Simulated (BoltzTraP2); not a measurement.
# GaN: the thermopower peaks and the band gap

GaN, cubic, space group Fm3̄m (No. 225), with a = 4.181 Å. Bands from the unnamed code with LDA, interpolated and summed by BoltzTraP2 with a constant relaxation time.

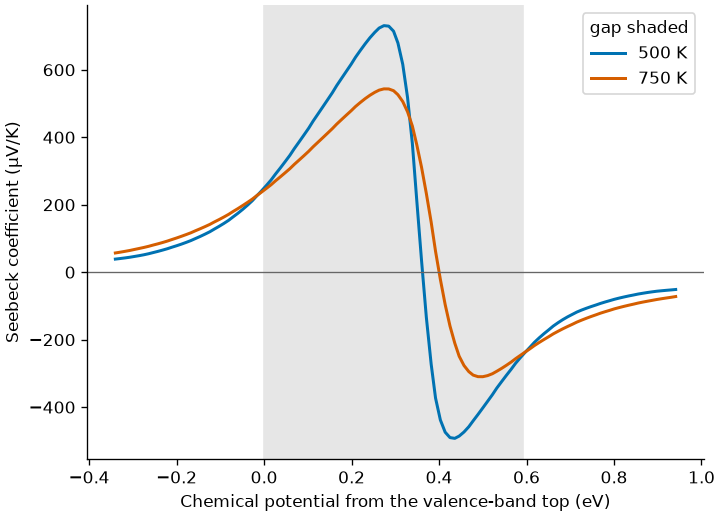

At 500 K S reaches 731 µV/K on the hole side of the gap and −493 µV/K on the electron side. It passes through zero at 0.36 eV, where the parts of holes and electrons cancel. The rule of Goldsmid and Sharp, E_g ≈ 2e|S|T at the largest |S|, gives 0.73 eV; the gap of these bands is 0.59 eV. The rule is rough where one side conducts better than the other, as here. LDA tends to make gaps too small, and the peaks with them. This is not the usual form of GaN, which has the space group P6₃mc.

Unless a measurement is named, the values are calculated.

Measured cost of this study's runs, whether or not they are used above (LDA, GaN, 2 atoms), all on 2 threads of Intel Xeon 6975P-C (Granite Rapids), shared host:

| program | run | k-mesh | cutoff | dense mesh | wall time |
| --- | --- | --- | --- | --- | --- |
| unnamed code | cell relaxation | 14×14×14 | 420 eV | – | 1.1 s |
| unnamed code | SCF, dense-mesh levels and bands, from a saved state | 14×14×14 | 420 eV | 24×24×24 | 1.9 s |
| BoltzTraP2 | BoltzTraP2 interpolation and integration | – | – | 24×24×24 | 5.7 s |
